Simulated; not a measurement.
In doubt: one-shot GW on d or f shells is unsure, so the values of those runs are not to be relied on.

A series of runs on Cs2AgSbBr6 (Fm-3m).

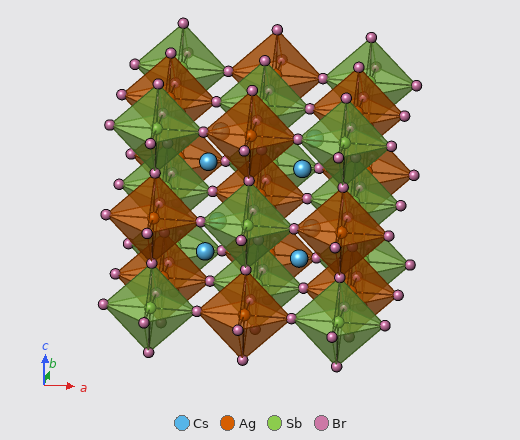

The structure (caesium blue, silver orange, antimony green, bromine pink). Some periodic images of atoms are drawn too.

```
Cs Ag Sb Br
1.0
     0.00000    5.68925    5.68925
     5.68925    0.00000    5.68925
     5.68925    5.68925    0.00000
Cs Ag Sb Br
2 1 1 6
Direct
  0.75000 0.75000 0.75000
  0.25000 0.25000 0.25000
  0.50000 0.50000 0.50000
  0.00000 0.00000 0.00000
  0.75155 0.24845 0.24845
  0.24845 0.24845 0.75155
  0.24845 0.75155 0.75155
  0.24845 0.75155 0.24845
  0.75155 0.24845 0.75155
  0.75155 0.75155 0.24845
```

The cell and positions are those that the Materials Project relaxed with its own functionals (PBE, PBE+U or r2SCAN), kept fixed. Spin-orbit coupling is left out unless a run names it.

G0W0 on r2SCAN, 4×4×4 mesh, hard PAW files, bands and screening cutoff raised together. Program: an electronic-structure code.

```
               run  1000 / bands  G0W0 gap (eV)
5322 bands, 340 eV        0.1879          2.083
2997 bands, 230 eV        0.3337          2.036
  794 bands, 90 eV         1.259          1.884
```

Q: Fit the values against 1000 / bands by a straight line and predict the withheld run, 1616 bands, 150 eV (1000 / bands = 0.6188). How good is the prediction?

Least squares: the means are x = 0.5937 and y = 2.001 eV; Σ(x − x̄)(y − ȳ) = -0.1203 and Σ(x − x̄)² = 0.6755, so the slope is -0.178.

G0W0: 2.107 −0.1780 x eV, with an r.m.s. residual of 0.009 eV. It predicts 1.997 eV; the run gave 1.973 eV, a miss of −0.024 eV, 12 % of the range of the series.

With all rows in place the slope between neighbours lies between -0.3211 and -0.1389, so the series is no line and its intercept is not to be trusted; the two rows nearest to it give 2.144 eV.

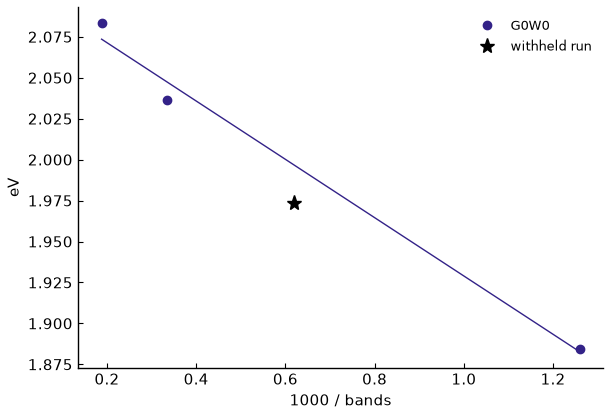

The fit and the withheld run.

Limits: not at the basis limit; d shell near the gap, gap tends to lie low; no spin-orbit coupling.

[Paths, hosts, dates, memory and timing lines, banners, echoed tables and standing remarks are left out of the program output.]

Measured cost of this study's runs, whether or not they are used above (G0W0, r2SCAN, Cs2AgSbBr6, 10 atoms, k-mesh 4×4×4, cutoff 680 eV, contour deformation), all on 1 × NVIDIA GB200 (shared by up to 2 runs) with 16 threads of Arm Neoverse V2, shared host:

| empty bands | screening cutoff | wall time |
| --- | --- | --- |
| 714 | 90 eV | 41 s |
| 1536 | 150 eV | 1.8 min |
| 2917 | 230 eV | 4.1 min |
| 5242 | 340 eV | 15 min |

[Logs are printed without paths, hosts, clocks, repeated set-up lines and the standing remarks that a program may print on its own settings, such as how far it seeks lower states.]

[Runs of the session that timed out or met a known fault of the program may be left out.]

[Cells called generated may have been cut or substituted from an entry of the Crystallography Open Database or the Materials Project.]

[Hosts, paths, dates, database ids (printed as entryN), source tags and the programs' standing remarks are cut or masked in the printed files.]
